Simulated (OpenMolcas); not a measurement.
# Excited-state calculation of CCl$_{5}$CuN (charge −4) (part 3 of 4)

Continued. System: CCl$_{5}$CuN, charge −4, multiplicity 2. Method: MC-PDFT (tBLYP)/ANO-R1, sfX2C (OpenMolcas 26.06). The geometry comes from this level: GFN2-xTB.

Geometry of the input (Å):
```
Cu 0.0086  0.0254  -0.4050
C  0.0030  0.0031  1.4513
N  -0.0030  -0.0067  2.6069
Cl -0.0103  -0.0152  -2.6276
Cl 2.5783  -0.0201  -0.2632
Cl -2.5810  0.0270  -0.2395
Cl 0.0258  2.5742  -0.2835
Cl -0.0214  -2.5877  -0.2393
```

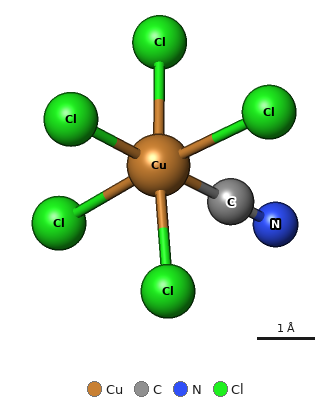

Fig. 1: The structure as given in the input (ball-and-stick view, seen at a tilt). Sticks mark near contacts.

Output, continued
```
      Charge (e):
                      =   -4.0000
      Dipole Moment (debye):
      Origin of the operator (angstrom)=    0.0009    0.0030   -0.3765
                   X=  1.2995E-01               Y=  3.9260E-01               Z= -3.5400E+00           Total=  3.5641E+00
      Center of Charge (angstrom)
                     X=   -0.00670832               Y=   -0.02024958               Z=    0.16072048
      Quadrupole Moment (debye*angstrom):
      Origin of the operator (angstrom)=    0.0009    0.0030   -0.3765
                  XX= -1.6440E+02              XY= -1.8869E-01              XZ=  2.2642E-01              YY= -1.6475E+02
                  YZ=  4.6904E-01              ZZ= -1.5234E+02
      In traceless form (debye*angstrom)
                  XX= -5.8534E+00              XY= -2.8303E-01              XZ=  3.3963E-01              YY= -6.3784E+00
                  YZ=  7.0356E-01              ZZ=  1.2232E+01
--

      Mulliken spin population analysis for root number:  4
      ---------------------------------------------------

++    Molecular charges:
      ------------------

      Mulliken spin population per centre
      ---------------------------

                CU1     C2      N3      CL4     CL5     CL6     CL7     CL8
      Total    0.9887  0.0006  0.0030  0.0051  0.0010  0.0010  0.0003  0.0003

      Total electronic spin=    1.000000
--

      LoProp population analysis for root number:  4
      -----------------------------------------------

++    LoProp analysis:
      ----------------

++    Static properties:
      ------------------

      LoProp Charges per center

                   CU1      C2       N3       CL4      CL5      CL6      CL7      CL8
      Nuclear     29.0000   6.0000   7.0000  17.0000  17.0000  17.0000  17.0000  17.0000
      Electronic -27.6022  -6.3608  -7.4945 -17.8364 -17.9250 -17.9271 -17.9237 -17.9304

      Total        1.3978  -0.3608  -0.4945  -0.8364  -0.9250  -0.9271  -0.9237  -0.9304
--

      Natural Bond Order analysis for root number:  4

++    Natural Bond Order analysis
      ---------------------------
      Based on LoProp computed density
      -------------------------------------------------------------------------------------
      Atom A       Atom B       Bond Order
      -------------------------------------------------------------------------------------
      NBO located      0.979 non-bonded electrons on atom CU1
      NBO located      0.988 non-bonded electrons on atom CU1
      NBO located      0.988 non-bonded electrons on atom CU1
      NBO located      0.990 non-bonded electrons on atom CU1
      NBO located      0.999 non-bonded electrons on atom CU1
      NBO located      0.998 non-bonded electrons on atom CU1
      NBO located      0.998 non-bonded electrons on atom CU1
      NBO located      0.998 non-bonded electrons on atom CU1
      NBO located      1.000 non-bonded electrons on atom CU1
      NBO located      1.000 non-bonded electrons on atom CU1
      NBO located      1.000 non-bonded electrons on atom CU1
      NBO located      1.000 non-bonded electrons on atom CU1
      NBO located      0.991 non-bonded electrons on atom C2
      NBO located      0.998 non-bonded electrons on atom N3
      NBO located      0.921 non-bonded electrons on atom CL4
      NBO located      1.014 non-bonded electrons on atom CL4
      NBO located      1.010 non-bonded electrons on atom CL4
      NBO located      1.000 non-bonded electrons on atom CL4
      NBO located      1.000 non-bonded electrons on atom CL4
      NBO located      1.000 non-bonded electrons on atom CL4
      NBO located      1.000 non-bonded electrons on atom CL4
      NBO located      1.000 non-bonded electrons on atom CL4
      NBO located      0.970 non-bonded electrons on atom CL5
      NBO located      1.000 non-bonded electrons on atom CL5
      NBO located      1.000 non-bonded electrons on atom CL5
      NBO located      1.000 non-bonded electrons on atom CL5
      NBO located      1.000 non-bonded electrons on atom CL5
      NBO located      1.000 non-bonded electrons on atom CL5
      NBO located      0.971 non-bonded electrons on atom CL6
      NBO located      1.000 non-bonded electrons on atom CL6
      NBO located      1.000 non-bonded electrons on atom CL6
      NBO located      1.000 non-bonded electrons on atom CL6
      NBO located      1.000 non-bonded electrons on atom CL6
      NBO located      1.000 non-bonded electrons on atom CL6
      NBO located      0.969 non-bonded electrons on atom CL7
      NBO located      1.020 non-bonded electrons on atom CL7
      NBO located      1.000 non-bonded electrons on atom CL7
      NBO located      1.000 non-bonded electrons on atom CL7
      NBO located      1.000 non-bonded electrons on atom CL7
      NBO located      1.000 non-bonded electrons on atom CL7
      NBO located      1.000 non-bonded electrons on atom CL7
      NBO located      0.973 non-bonded electrons on atom CL8
      NBO located      1.000 non-bonded electrons on atom CL8
      NBO located      1.000 non-bonded electrons on atom CL8
      NBO located      1.000 non-bonded electrons on atom CL8
      NBO located      1.000 non-bonded electrons on atom CL8
      NBO located      1.000 non-bonded electrons on atom CL8
      The remaining   19.827 electrons are to be considered as diffuse
--

--

      Von Neumann Entropy (Root   5) =  0.50000

      Mulliken population analysis for root number:  5
      -----------------------------------------------

++    Molecular charges:
      ------------------

      Mulliken charges per centre
      ---------------------------

                CU1     C2      N3      CL4     CL5     CL6     CL7     CL8
      Total   27.6368  6.3298  7.5962 17.8060 17.9068 17.9087 17.9045 17.9111

      N-E      1.3632 -0.3298 -0.5962 -0.8060 -0.9068 -0.9087 -0.9045 -0.9111

      Total electronic charge=  131.000000

      Total            charge=   -4.000000
--

      Expectation values of various properties for root number:  5
      -----------------------------------------------------------

++    Molecular properties:
      ---------------------

      Charge (e):
                      =   -4.0000
      Dipole Moment (debye):
      Origin of the operator (angstrom)=    0.0009    0.0030   -0.3765
                   X=  1.3214E-01               Y=  3.9826E-01               Z= -3.5272E+00           Total=  3.5521E+00
      Center of Charge (angstrom)
                     X=   -0.00682226               Y=   -0.02054374               Z=    0.16005430
      Quadrupole Moment (debye*angstrom):
      Origin of the operator (angstrom)=    0.0009    0.0030   -0.3765
                  XX= -1.6428E+02              XY=  2.0472E-04              XZ=  2.2307E-01              YY= -1.6434E+02
                  YZ=  4.6827E-01              ZZ= -1.5312E+02
      In traceless form (debye*angstrom)
                  XX= -5.5507E+00              XY=  3.0708E-04              XZ=  3.3461E-01              YY= -5.6385E+00
                  YZ=  7.0241E-01              ZZ=  1.1189E+01
--

      Mulliken spin population analysis for root number:  5
      ---------------------------------------------------

++    Molecular charges:
      ------------------

      Mulliken spin population per centre
      ---------------------------

                CU1     C2      N3      CL4     CL5     CL6     CL7     CL8
      Total    0.9956  0.0000  0.0000  0.0000  0.0011  0.0010  0.0013  0.0009

      Total electronic spin=    1.000000
--

      LoProp population analysis for root number:  5
      -----------------------------------------------

++    LoProp analysis:
      ----------------

++    Static properties:
      ------------------

      LoProp Charges per center

                   CU1      C2       N3       CL4      CL5      CL6      CL7      CL8
      Nuclear     29.0000   6.0000   7.0000  17.0000  17.0000  17.0000  17.0000  17.0000
      Electronic -27.5947  -6.3611  -7.4983 -17.8427 -17.9247 -17.9268 -17.9224 -17.9294

      Total        1.4053  -0.3611  -0.4983  -0.8427  -0.9247  -0.9268  -0.9224  -0.9294
--

      Natural Bond Order analysis for root number:  5

++    Natural Bond Order analysis
      ---------------------------
      Based on LoProp computed density
      -------------------------------------------------------------------------------------
      Atom A       Atom B       Bond Order
      -------------------------------------------------------------------------------------
      NBO located      0.979 non-bonded electrons on atom CU1
      NBO located      0.988 non-bonded electrons on atom CU1
      NBO located      0.988 non-bonded electrons on atom CU1
      NBO located      0.991 non-bonded electrons on atom CU1
      NBO located      0.995 non-bonded electrons on atom CU1
      NBO located      0.995 non-bonded electrons on atom CU1
      NBO located      0.998 non-bonded electrons on atom CU1
      NBO located      0.998 non-bonded electrons on atom CU1
      NBO located      0.999 non-bonded electrons on atom CU1
      NBO located      1.000 non-bonded electrons on atom CU1
      NBO located      1.000 non-bonded electrons on atom CU1
      NBO located      1.000 non-bonded electrons on atom CU1
      NBO located      1.000 non-bonded electrons on atom CU1
      NBO located      0.991 non-bonded electrons on atom C2
      NBO located      0.998 non-bonded electrons on atom N3
      NBO located      0.921 non-bonded electrons on atom CL4
      NBO located      1.012 non-bonded electrons on atom CL4
      NBO located      1.012 non-bonded electrons on atom CL4
      NBO located      1.000 non-bonded electrons on atom CL4
      NBO located      1.000 non-bonded electrons on atom CL4
      NBO located      1.000 non-bonded electrons on atom CL4
      NBO located      1.000 non-bonded electrons on atom CL4
      NBO located      1.000 non-bonded electrons on atom CL4
      NBO located      0.970 non-bonded electrons on atom CL5
      NBO located      1.000 non-bonded electrons on atom CL5
      NBO located      1.000 non-bonded electrons on atom CL5
      NBO located      1.000 non-bonded electrons on atom CL5
      NBO located      1.000 non-bonded electrons on atom CL5
      NBO located      1.000 non-bonded electrons on atom CL5
      NBO located      0.972 non-bonded electrons on atom CL6
      NBO located      1.000 non-bonded electrons on atom CL6
      NBO located      1.000 non-bonded electrons on atom CL6
      NBO located      1.000 non-bonded electrons on atom CL6
      NBO located      1.000 non-bonded electrons on atom CL6
      NBO located      1.000 non-bonded electrons on atom CL6
      NBO located      0.969 non-bonded electrons on atom CL7
      NBO located      1.020 non-bonded electrons on atom CL7
      NBO located      1.000 non-bonded electrons on atom CL7
      NBO located      1.000 non-bonded electrons on atom CL7
      NBO located      1.000 non-bonded electrons on atom CL7
      NBO located      1.000 non-bonded electrons on atom CL7
      NBO located      1.000 non-bonded electrons on atom CL7
      NBO located      0.973 non-bonded electrons on atom CL8
      NBO located      1.000 non-bonded electrons on atom CL8
      NBO located      1.000 non-bonded electrons on atom CL8
      NBO located      1.000 non-bonded electrons on atom CL8
      NBO located      1.000 non-bonded electrons on atom CL8
      NBO located      1.000 non-bonded electrons on atom CL8
      The remaining   18.833 electrons are to be considered as diffuse
--

--

      Average orbitals are written to the RASORB file
      Natural orbitals for root   1 are written to the RASORB.1 file
      Natural orbitals for root   2 are written to the RASORB.2 file
      Natural orbitals for root   3 are written to the RASORB.3 file
      Natural orbitals for root   4 are written to the RASORB.4 file
      Natural orbitals for root   5 are written to the RASORB.5 file
      Spin density orbitals for root   1 are written to the SPDORB.1 file
      Spin density orbitals for root   2 are written to the SPDORB.2 file
      Spin density orbitals for root   3 are written to the SPDORB.3 file
      Spin density orbitals for root   4 are written to the SPDORB.4 file
      Spin density orbitals for root   5 are written to the SPDORB.5 file

--- Stop Module: rasscf /rc=_RC_ALL_IS_WELL_ ---
           step6.RasOrb step6.RasOrb.1 step6.RasOrb.2 step6.RasOrb.3 step6.RasOrb.4 step6.RasOrb.5 step6.rasscf.h5 step6.SpdOrb.1 step6.SpdOrb.2 step6.SpdOrb.3 step6.SpdOrb.4
           step6.SpdOrb.5 xmldump
--- Module rasscf spent 10 seconds ---

--- Start Module: mcpdft ---

                                              &MCPDFT

                       available to each process: 1.9 GB of memory, 1 thread

 ###############################################################################
 ###    WARNING: Deprecation warning: KSDF should be replaced                ###
 ###    with FUNC keyword                                                    ###
 ###############################################################################

++    Wave function specifications:
      -----------------------------

      Number of closed shell electrons         122
      Number of electrons in active shells       9
      Max number of holes in RAS1 space          0
      Max nr of electrons in RAS3 space          0
      Number of inactive orbitals               61
      Number of active orbitals                  5
      Number of secondary orbitals              83
      Spin quantum number                      0.5
      State symmetry                             1
      Number of CSFs                             5
      Number of RASSCF root(s) available         5
--

++    Orbital specifications:
      -----------------------

      Symmetry species                           1
                                                 a
      Frozen orbitals                            0
      Inactive orbitals                         61
      Active orbitals                            5
      RAS1 orbitals                              0
      RAS2 orbitals                              5
      RAS3 orbitals                              0
      Secondary orbitals                        83
      Deleted orbitals                           0
      Number of basis functions                149
--

++    MCPDFT specifications:
      ----------------------

      Cholesky decomposition                     On
      Type of calculation                        MC-PDFT
      On-Top Functional                          T:BLYP
      Exchange scaling factor                    1.00
      Correlation scaling factor                 1.00
      Wave function energy weight                0.00
--

      Numerical integration parameters
      --------------------------------
      Radial quadrature type:                         MHL
      Size of radial grid:                            75
      Lebedev angular grid:                           29
      Angular grid pruned with the crowding factor:  3.00E+00
                                 and fading factor:  6.00E+00
      Screening threshold for integral computation:   1.00E-11
      Radial quadrature accuracy:                     1.00E-25
      Maximum batch size:                             128
      AO values are stored on disk

++    DFT functional specifications:
      ------------------------------
      Using Libxc version: 6.2.2
      Please cite the following reference:
      S. Lehtola, C. Steigemann, M. J.T. Oliveira, and M. A.L. Marques.,  SoftwareX 7, 1–5 (2018) doi:10.1016/j.softx.2017.11.002

      * Becke 88
        - A. D. Becke.,  Phys. Rev. A 38, 3098 (1988) doi:10.1103/PhysRevA.38.3098
      * Lee, Yang & Parr
        - C. Lee, W. Yang, and R. G. Parr.,  Phys. Rev. B 37, 785 (1988) doi:10.1103/PhysRevB.37.785
        - B. Miehlich, A. Savin, H. Stoll, and H. Preuss.,  Chem. Phys. Lett. 157, 200 (1989) doi:10.1016/0009-2614(89)87234-3
--
   File JOBOLD not found -- use JOBIPH.
      The MO-coefficients are taken from the file:
      JOBIPH
 Reference MC-SCF energies taken from JOBIPH

++    MC-PDFT RESULTS, STATE 0001
      ---------------------------

      MCSCF reference energy                                            -4049.84261541

      Integrated total density:                                                131.000
      Integrated alpha density before functional transformation:                66.000
      Integrated  beta density before functional transformation:                65.000
      Integrated alpha density  after functional transformation:                66.000
      Integrated  beta density  after functional transformation:                65.000
      Integrated alpha tau     before functional transformation:                 0.000
      Integrated  beta tau     before functional transformation:                 0.000
      Integrated alpha tau      after functional transformation:                 0.000
      Integrated  beta tau      after functional transformation:                 0.000
      NOTE:
      Densities after transformation are intermediate quantities
      and should not be interpreted as real spin densities

      Exchange energy scaling factor                                          1.000000
      Correlation energy scaling factor                                       1.000000

      Integrated alpha exchange energy                                     -109.751922
      Integrated beta  exchange energy                                     -108.425306
      Integrated  correlation   energy                                       -5.484337

      Nuclear Repulsion energy                                           1187.43785464
      CASSCF contribution energy                                        -3831.85282319
      On-top energy                                                      -223.66156533

      Total MCPDFT energy for state   1                                 -4055.51438852
--

++    MC-PDFT RESULTS, STATE 0002
      ---------------------------

      MCSCF reference energy                                            -4049.81335462
```

Cost: the OpenMolcas run behind this (8 atoms in its input) took 35 s of wall time on one thread of Intel Xeon 6975P-C (Granite Rapids). The command was `pymolcas step6.inp > step6.log`. The host was shared, so the time is rough.
